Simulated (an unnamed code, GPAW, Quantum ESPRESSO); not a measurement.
# Monolayer T-TaSe2: surface electronic structure, part 5 of 8

Wanted: the bands by layer, the work function or ionisation potential, and valence spectra of monolayer T-TaSe2. The plain 1×1 cell leaves out the charge-density wave that the real sheet forms. Spin–orbit coupling is left out of the bands unless a step names it.

unnamed code, Quantum ESPRESSO 7.5 and GPAW 26.7.0; DFT, PBEsol, plane-wave PAW, default files, scalar-relativistic (the session's first sound run).

So far, work function, upper face (eV): 4.70 in steps 3, 4 and 6.

## (8) Quantum ESPRESSO: bands

Level of this step: DFT, PBEsol, plane waves, ultrasoft GBRV pseudopotentials, scalar-relativistic (Quantum ESPRESSO).

The bands are solved at chosen points on the fixed potential, and their plane-wave coefficients give each state's share by layer.

Contents of bands.in:

```
&control
  calculation = 'bands'
  prefix = 'pes'
  outdir = './tmp'
  pseudo_dir = './pp'
  verbosity = 'high'
/
&system
  ibrav = 0
  nat = 3
  ntyp = 2
  ecutwfc = 40.0
  ecutrho = 200.0
  occupations = 'smearing'
  nbnd = 21
  smearing = 'fd'
  degauss = 0.00367
  nspin = 2
  starting_magnetization(2) = -0.046
/
&electrons
  conv_thr = 1.8e-08
  mixing_beta = 0.3
  electron_maxstep = 120
  mixing_mode = 'local-TF'
  diago_full_acc = .true.
/
ATOMIC_SPECIES
Se 78.9710 se_pbesol_v1.uspp.F.UPF
Ta 180.9479 ta_pbesol_v1.uspp.F.UPF
CELL_PARAMETERS angstrom
 3.492970896 0.000000000 0.000000000
 -1.746485448 3.025001530 0.000000000
 0.000000000 0.000000000 18.269615059
ATOMIC_POSITIONS crystal
Se 0.666666667 0.333333333 0.588849528
Ta 0.000000000 0.000000000 0.500003338
Se 0.333333333 0.666666667 0.411157148
K_POINTS crystal
48
 0.33333333 0.33333333 0.00000000 1
 0.31666667 0.31666667 0.00000000 1
 0.30000000 0.30000000 0.00000000 1
 0.28333333 0.28333333 0.00000000 1
 0.26666667 0.26666667 0.00000000 1
 0.25000000 0.25000000 0.00000000 1
 ! [... 40 more points ...]
 0.36666667 0.26666667 0.00000000 1
 0.35000000 0.30000000 0.00000000 1
```

On the command line:

```
OMP_NUM_THREADS=1 mpirun -n 4 pw.x -nk 4 -in bands.in > bands.out
```

The program printed:

```text
[banner, memory and clock lines left out]
Program PWSCF v.7.5 starts

          URL

     Atomic positions and unit cell read from directory:
     ./tmp/pes.save/

     Message from routine setup:
     using ibrav=0 with symmetry is DISCOURAGED, use correct ibrav instead

     G-vector sticks info

     bravais-lattice index     =            0
     lattice parameter (alat)  =       6.6008  a.u.
     unit-cell volume          =    1302.7065 (a.u.)^3
     number of atoms/cell      =            3
     number of atomic types    =            2
     number of electrons       =        25.00
     number of Kohn-Sham states=           21
     kinetic-energy cutoff     =      40.0000  Ry
     charge density cutoff     =     200.0000  Ry
     Exchange-correlation= SLA  PW   PSX  PSC
                           (   1   4  10   8   0   0   0)

     celldm(1)=   6.600758  celldm(2)=   0.000000  celldm(3)=   0.000000
     celldm(4)=   0.000000  celldm(5)=   0.000000  celldm(6)=   0.000000

     crystal axes: (cart. coord. in units of alat)
               a(1) = (   1.000000   0.000000   0.000000 )
               a(2) = (  -0.500000   0.866025   0.000000 )
               a(3) = (   0.000000   0.000000   5.230394 )

     reciprocal axes: (cart. coord. in units 2 pi/alat)
               b(1) = (  1.000000  0.577350 -0.000000 )
               b(2) = (  0.000000  1.154701  0.000000 )
               b(3) = (  0.000000 -0.000000  0.191190 )

     PseudoPot. # 1 for Se read from file:
     ./pp/se_pbesol_v1.uspp.F.UPF
     Pseudo is Ultrasoft + core correction, Zval =  6.0
     Generated by new atomic code, or converted to UPF format
     Using radial grid of  877 points,  6 beta functions with:
                l(1) =   0
                l(2) =   0
                l(3) =   1
                l(4) =   1
                l(5) =   2
                l(6) =   2
     Q(r) pseudized with  8 coefficients,  rinner =    1.300   1.300   1.300
                                                       1.300   1.300

     PseudoPot. # 2 for Ta read from file:
     ./pp/ta_pbesol_v1.uspp.F.UPF
     Pseudo is Ultrasoft + core correction, Zval = 13.0
     Generated by new atomic code, or converted to UPF format
     Using radial grid of  921 points,  7 beta functions with:
                l(1) =   0
                l(2) =   0
                l(3) =   1
                l(4) =   1
                l(5) =   2
                l(6) =   2
                l(7) =   3
     Q(r) pseudized with  6 coefficients,  rinner =    1.300   1.300   1.300
                                                       1.300   1.300   1.300
                                                       1.300

     atomic species   valence    mass     pseudopotential
     Se                6.00    78.97100     Se( 1.00)
     Ta               13.00   180.94790     Ta( 1.00)

     Starting magnetic structure
     atomic species   magnetization
     Se              0.000
     Ta             -0.046

     12 Sym. Ops., with inversion, found

                                    s                        frac. trans.

      isym =  1     identity

 cryst.   s( 1) = (     1          0          0      )
                  (     0          1          0      )
                  (     0          0          1      )

 cart.    s( 1) = (  1.0000000 -0.0000000  0.0000000 )
                  (  0.0000000  1.0000000  0.0000000 )
                  (  0.0000000  0.0000000  1.0000000 )

      isym =  2     180 deg rotation - cart. axis [1,0,0]

 cryst.   s( 2) = (     1          0          0      )
                  (    -1         -1          0      )
                  (     0          0         -1      )

 cart.    s( 2) = (  1.0000000 -0.0000000  0.0000000 )
                  (  0.0000000 -1.0000000  0.0000000 )
                  (  0.0000000  0.0000000 -1.0000000 )

      isym =  3     120 deg rotation - cryst. axis [0,0,1]

 cryst.   s( 3) = (     0          1          0      )
                  (    -1         -1          0      )
                  (     0          0          1      )

 cart.    s( 3) = ( -0.5000000 -0.8660254  0.0000000 )
                  (  0.8660254 -0.5000000  0.0000000 )
                  (  0.0000000  0.0000000  1.0000000 )

      isym =  4     120 deg rotation - cryst. axis [0,0,-1]

 cryst.   s( 4) = (    -1         -1          0      )
                  (     1          0          0      )
                  (     0          0          1      )

 cart.    s( 4) = ( -0.5000000  0.8660254  0.0000000 )
                  ( -0.8660254 -0.5000000  0.0000000 )
                  (  0.0000000  0.0000000  1.0000000 )

      isym =  5     180 deg rotation - cryst. axis [0,1,0]

 cryst.   s( 5) = (    -1         -1          0      )
[...]
cart.    s( 5) = ( -0.5000000 -0.8660254  0.0000000 )
[...]
isym =  6     180 deg rotation - cryst. axis [1,1,0]

 cryst.   s( 6) = (     0          1          0      )
[...]
cart.    s( 6) = ( -0.5000000  0.8660254  0.0000000 )
[...]
isym =  7     inversion

 cryst.   s( 7) = (    -1          0          0      )
[...]
cart.    s( 7) = ( -1.0000000  0.0000000  0.0000000 )
[...]
isym =  8     inv. 180 deg rotation - cart. axis [1,0,0]

 cryst.   s( 8) = (    -1          0          0      )
[...]
cart.    s( 8) = ( -1.0000000  0.0000000  0.0000000 )
[...]
isym =  9     inv. 120 deg rotation - cryst. axis [0,0,1]

 cryst.   s( 9) = (     0         -1          0      )
[...]
cart.    s( 9) = (  0.5000000  0.8660254  0.0000000 )
[...]
isym = 10     inv. 120 deg rotation - cryst. axis [0,0,-1]

 cryst.   s(10) = (     1          1          0      )
[...]
cart.    s(10) = (  0.5000000 -0.8660254  0.0000000 )
[...]
isym = 11     inv. 180 deg rotation - cryst. axis [0,1,0]

 cryst.   s(11) = (     1          1          0      )
                  (     0         -1          0      )
                  (     0          0          1      )

 cart.    s(11) = (  0.5000000  0.8660254  0.0000000 )
                  (  0.8660254 -0.5000000  0.0000000 )
                  (  0.0000000  0.0000000  1.0000000 )

      isym = 12     inv. 180 deg rotation - cryst. axis [1,1,0]

 cryst.   s(12) = (     0         -1          0      )
                  (    -1          0          0      )
                  (     0          0          1      )

 cart.    s(12) = (  0.5000000 -0.8660254  0.0000000 )
                  ( -0.8660254 -0.5000000  0.0000000 )
                  (  0.0000000  0.0000000  1.0000000 )

[...]
k(   44) = (   0.4166667   0.1666667   0.0000000), wk =   0.0208333
        k(   45) = (   0.4000000   0.2000000   0.0000000), wk =   0.0208333
        k(   46) = (   0.3833333   0.2333333   0.0000000), wk =   0.0208333
        k(   47) = (   0.3666667   0.2666667   0.0000000), wk =   0.0208333
        k(   48) = (   0.3500000   0.3000000   0.0000000), wk =   0.0208333

     Dense  grid:    62273 G-vectors     FFT dimensions: (  30,  30, 160)

     Smooth grid:    44485 G-vectors     FFT dimensions: (  27,  27, 144)

     Generating pointlists ...
     new r_m :   0.3057 (alat units)  2.0180 (a.u.) for type    1
     new r_m :   0.3057 (alat units)  2.0180 (a.u.) for type    2

     The potential is recalculated from file :
     ./tmp/pes.save/charge-density

     negative rho (up, down):  4.852E-02 4.852E-02
     Starting wfcs are   21 randomized atomic wfcs

     Band Structure Calculation
     Davidson diagonalization with overlap

     Computing kpt #:     1  of    24 on this pool

     Computing kpt #:     2  of    24 on this pool

     Computing kpt #:     3  of    24 on this pool

     Computing kpt #:     4  of    24 on this pool

     Computing kpt #:     5  of    24 on this pool

     Computing kpt #:     6  of    24 on this pool

     Computing kpt #:     7  of    24 on this pool

     Computing kpt #:     8  of    24 on this pool

     Computing kpt #:     9  of    24 on this pool

     Computing kpt #:    10  of    24 on this pool

     Computing kpt #:    11  of    24 on this pool

     Computing kpt #:    12  of    24 on this pool

     Computing kpt #:    13  of    24 on this pool

     Computing kpt #:    14  of    24 on this pool

     Computing kpt #:    15  of    24 on this pool

     Computing kpt #:    16  of    24 on this pool

     Computing kpt #:    17  of    24 on this pool

     Computing kpt #:    18  of    24 on this pool

     Computing kpt #:    19  of    24 on this pool

     Computing kpt #:    20  of    24 on this pool

     Computing kpt #:    21  of    24 on this pool

     Computing kpt #:    22  of    24 on this pool

     Computing kpt #:    23  of    24 on this pool

     Computing kpt #:    24  of    24 on this pool

     ethr =  7.20E-11,  avg # of iterations = 64.3

     End of band structure calculation

 ------ SPIN UP ------------

          k = 0.3333 0.5774 0.0000 (  5550 PWs)   bands (ev):

   -68.5178 -35.0856 -35.0856 -34.8901 -12.5999 -12.5876  -4.9691  -4.6495
    -4.6391  -3.0543  -3.0452  -3.0369   1.5210   1.7947   1.7959   4.2937
     4.2966   5.9997   7.8985   7.8988   8.3341

          k = 0.3167 0.5485 0.0000 (  5559 PWs)   bands (ev):

   -68.5178 -35.0944 -35.0759 -34.8903 -12.6202 -12.5786  -5.0627  -4.6482
    -4.5111  -3.1651  -3.0347  -2.9338   1.4504   1.6840   1.9895   4.0577
     4.5324   6.0147   7.7678   7.7691   8.5524

          k = 0.3000 0.5196 0.0000 (  5561 PWs)   bands (ev):

   -68.5179 -35.1012 -35.0660 -34.8908 -12.6486 -12.5867  -5.1827  -4.6443
    -4.2878  -3.2603  -3.0551  -2.8090   1.3526   1.5816   2.2189   3.8259
     4.7680   6.0543   7.5053   7.5853   8.7357

          k = 0.2833 0.4907 0.0000 (  5567 PWs)   bands (ev):

   -68.5181 -35.1056 -35.0561 -34.8918 -12.6804 -12.6195  -5.2547  -4.6363
    -4.0490  -3.3205  -3.1147  -2.6692   1.2642   1.4891   2.4225   3.6267
     4.9744   6.1140   7.2645   7.3851   8.3220

          k = 0.2667 0.4619 0.0000 (  5557 PWs)   bands (ev):

   -68.5183 -35.1074 -35.0461 -34.8931 -12.7153 -12.6781  -5.2671  -4.6273
    -3.8111  -3.3376  -3.2108  -2.5162   1.1802   1.4063   2.5725   3.4813
     5.1152   6.1927   7.0860   7.1978   7.9476

          k = 0.2500 0.4330 0.0000 (  5571 PWs)   bands (ev):

   -68.5186 -35.1068 -35.0364 -34.8948 -12.7661 -12.7485  -5.2184  -4.6186
    -3.5941  -3.3273  -3.3065  -2.3520   1.0889   1.3325   2.6580   3.3917
     5.1534   6.2901   6.9860   7.0289   7.6385

          k = 0.2333 0.4041 0.0000 (  5571 PWs)   bands (ev):

   -68.5190 -35.1032 -35.0269 -34.8970 -12.8715 -12.7891  -5.1124  -4.6078
    -3.5541  -3.3032  -3.2299  -2.1795   0.9831   1.2676   2.6946   3.3339
     5.0783   6.3967   6.8448   6.9341   7.4342

          k = 0.2167 0.3753 0.0000 (  5567 PWs)   bands (ev):

   -68.5195 -35.0970 -35.0178 -34.8995 -12.9977 -12.8293  -4.9581  -4.5903
    -3.7040  -3.1231  -3.1083  -2.0029   0.8648   1.2123   2.6967   3.2892
     4.9147   6.4324   6.6929   6.8510   7.2987

          k = 0.2000 0.3464 0.0000 (  5575 PWs)   bands (ev):

[...]
4.6974   6.2306   6.6855   6.7630   7.1259

          k = 0.1833 0.3175 0.0000 (  5553 PWs)   bands (ev):

[...]
4.4535   5.9652   6.4571   6.8449   6.9675

          k = 0.1667 0.2887 0.0000 (  5557 PWs)   bands (ev):

[...]
4.2023   5.7040   6.2035   6.6419   7.0899

          k = 0.1500 0.2598 0.0000 (  5559 PWs)   bands (ev):

[...]
3.9607   5.4584   5.9496   6.4079   7.2291

          k = 0.1333 0.2309 0.0000 (  5569 PWs)   bands (ev):

[...]
3.7476   5.2319   5.7086   6.1794   7.3189

          k = 0.1167 0.2021 0.0000 (  5583 PWs)   bands (ev):

[...]
3.7921   5.0252   5.4873   5.9581   7.3199

          k = 0.1000 0.1732 0.0000 (  5595 PWs)   bands (ev):

[...]
3.9255   4.8373   5.2895   5.7426   7.1685

          k = 0.0833 0.1443 0.0000 (  5609 PWs)   bands (ev):

[...]
4.0468   4.6661   5.1173   5.5319   6.8544

[...]
------ SPIN DOWN ----------

[...]
k = 0.4667 0.3464 0.0000 (  5546 PWs)   bands (ev):

[...]
4.4674   5.1994   5.8915   7.2748   8.1701

          k = 0.4500 0.3753 0.0000 (  5562 PWs)   bands (ev):

[...]
4.5690   5.4503   5.9885   7.6114   8.1970

          k = 0.4333 0.4041 0.0000 (  5562 PWs)   bands (ev):

[...]
4.6695   5.7507   6.1017   7.9647   8.0629

          k = 0.4167 0.4330 0.0000 (  5554 PWs)   bands (ev):

[...]
4.7458   6.0901   6.1895   7.9336   8.2504

          k = 0.4000 0.4619 0.0000 (  5548 PWs)   bands (ev):

   -68.5181 -35.1194 -35.0407 -34.8918 -12.7782 -12.5250  -5.6395  -4.5441
    -3.6745  -3.2725  -3.1794  -2.5163   0.6733   2.2144   2.3154   3.7589
     4.7809   6.2067   6.4577   7.8792   8.4595

          k = 0.3833 0.4907 0.0000 (  5554 PWs)   bands (ev):

   -68.5180 -35.1120 -35.0524 -34.8912 -12.7229 -12.5373  -5.4652  -4.5781
    -3.9390  -3.2498  -3.1990  -2.6341   0.9143   2.1326   2.1419   3.7896
     4.7599   6.1518   6.8435   7.9020   8.6184

          k = 0.3667 0.5196 0.0000 (  5566 PWs)   bands (ev):

   -68.5178 -35.1038 -35.0643 -34.8907 -12.6706 -12.5526  -5.2752  -4.6084
    -4.2414  -3.2026  -3.1489  -2.7681   1.1570   1.9701   2.0282   3.9024
     4.6695   6.0734   7.2372   7.9473   8.6547

          k = 0.3500 0.5485 0.0000 (  5562 PWs)   bands (ev):

   -68.5178 -35.0950 -35.0754 -34.8903 -12.6263 -12.5710  -5.0835  -4.6312
    -4.5083  -3.1330  -3.0919  -2.9082   1.3908   1.8209   1.9123   4.0781
     4.5086   6.0177   7.6215   7.9571   8.4939

     XML data file, pseudopotentials, collected wavefunctions

```

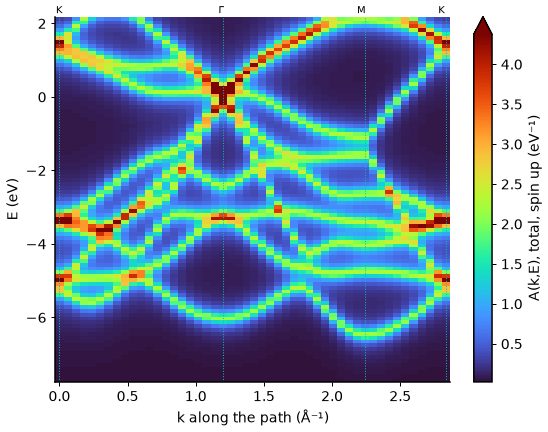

A(k,E), total, spin up over k along the path and E. Zero: Fermi level.

Peaks of A(k,E) at the labelled points: for each region the eleven nearest the zero at most, each over 6 % of that point's highest, and the highest may be left out; weight and spread sum the levels within three half widths or 0.3 eV, so near peaks share levels. Peaks of the spectral function, the first 40 of 48 rows:

```
point  weight on  E (eV)  A (1/eV)  weight near the peak  rms spread of levels (eV)
    K      total   -5.24     5.913                     6                      0.153
    K      total   -4.96     9.336                     6                      0.153
    K      total   -3.34     12.77                     6                      0.007
    K      total    1.48      9.53                     6                      0.129
    K        top   -5.24     1.704                 1.636                      0.154
    K        top   -4.96     2.473                 1.636                      0.154
    K        top   -3.36     3.763                 1.773                      0.009
    K        top    1.48     1.319                 0.683                       0.09
    K     middle   -4.96     1.364                 0.796                       0.14
    K     middle   -3.36     2.362                 1.107                      0.005
    K     middle    1.26     3.401                 3.006                      0.133
    K     middle    1.48      4.57                 3.006                      0.133
    Γ      total   -6.02      4.29                     2                          0
    Γ      total   -3.28     8.637                     4                          0
    Γ      total   -2.42     4.583                     2                          0
    Γ      total   -0.14     11.24                    10                      0.155
    Γ      total    0.12     13.45                    10                      0.155
    Γ        top   -6.02     0.963                  0.45                          0
    Γ        top   -3.26     1.367                 0.622                          0
    Γ        top   -2.42     1.346                 0.607                          0
    Γ        top   -0.16     3.397                 2.111                      0.156
    Γ     middle   -6.02     1.576                 0.737                          0
    Γ     middle   -3.28     3.066                 1.439                          0
    Γ     middle   -2.42     0.451                 0.159                          0
    Γ     middle    0.12     4.734                 2.437                       0.07
    M      total   -6.46     4.315                     2                          0
    M      total   -4.74     4.544                     2                          0
    M      total   -4.02     4.752                     2                          0
    M      total    -3.4     4.751                     2                          0
    M      total   -2.64     4.611                     2                          0
    M      total   -1.58     4.743                     2                          0
    M      total   -1.08     4.684                     2                          0
    M      total     2.1     4.626                     2                          0
    M        top   -6.46     1.104                 0.511                          0
    M        top   -4.74     1.525                 0.685                          0
    M        top   -4.02     1.151                 0.476                          0
    M        top    -3.4     1.114                 0.461                          0
    M        top   -2.64     1.321                 0.579                          0
    M        top   -1.58     1.542                 0.681                          0
    M        top   -1.08     0.856                 0.338                          0
```

Levels are drawn here with a half width of 0.15 eV, so heights of A(k,E) don't compare between steps with other widths.

(Part 5 of 8 ends here.)

[Logs are printed without paths, hosts, clocks, repeated set-up lines and the standing remarks that a program may print on its own settings, such as how far it seeks lower states.]

[Hosts, paths, dates, database ids (printed as entryN), source tags and the programs' standing remarks are cut or masked in the printed files.]

[Maps of the electrostatic potential energy from the unnamed code leave out the sawtooth potential of an applied field or a dipole correction, so their vacuum need not be flat; work functions include it.]
